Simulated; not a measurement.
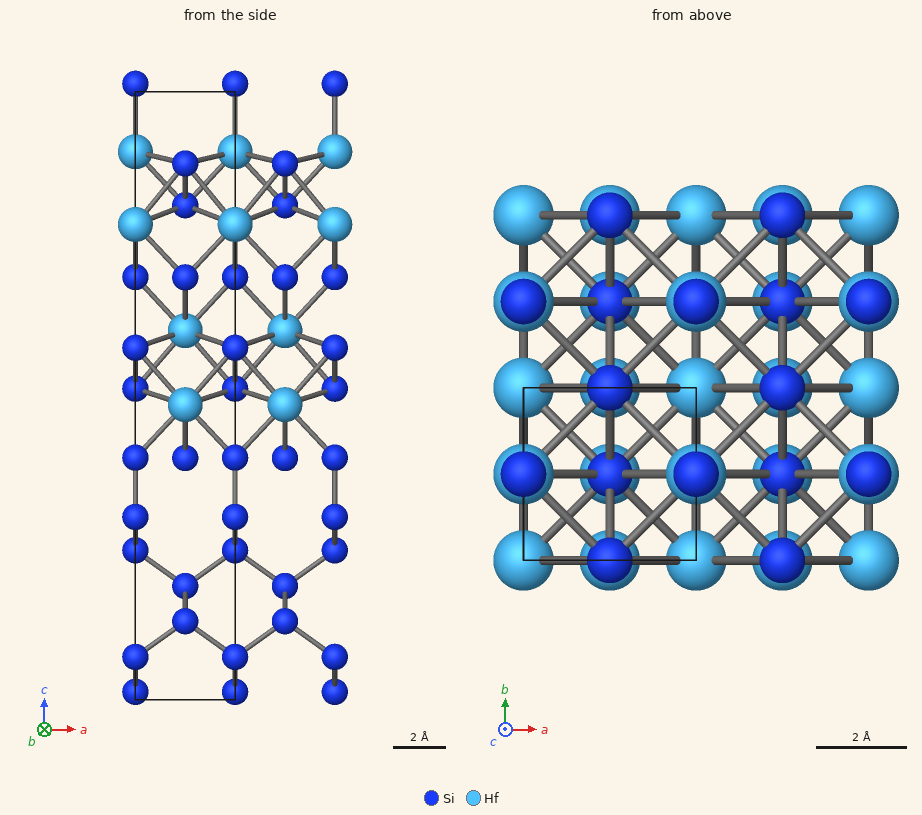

A ball-and-stick picture of a periodic stack of two materials, seen from the side and from above; the box is the simulation cell in a reduced setting, and 2×2 cells are drawn in the plane (a layer on the cell's face shows at both ends).

Question: Which two materials meet here, and on which planes?

Answer: Si (1 0 0) (Fd-3m, 6 atoms) and HfSi2 (0 1 0) (Cmcm, 12 atoms).

Question: Give the in-plane cell and the period of the stack.

Answer: The in-plane vectors are 3.85 and 3.85 Å long, those of Si, to which HfSi2 is strained; the stack repeats after 23.5 Å.

The atoms and the stacking vector were relaxed with DFT r2SCAN, scalar-relativistic, plane waves, PAW, the in-plane cell held. The two parents, named as they started, are listed structures, not always the stable forms, and thin layers can change their stacking on relaxation.

Cost: the r2SCAN cell relaxation behind this (18 atoms in its input) took 17 min of wall time on 8 threads of AMD EPYC (Zen 3), with a peak memory of 3.5 GiB. The host was shared with other jobs. The program was a development build.
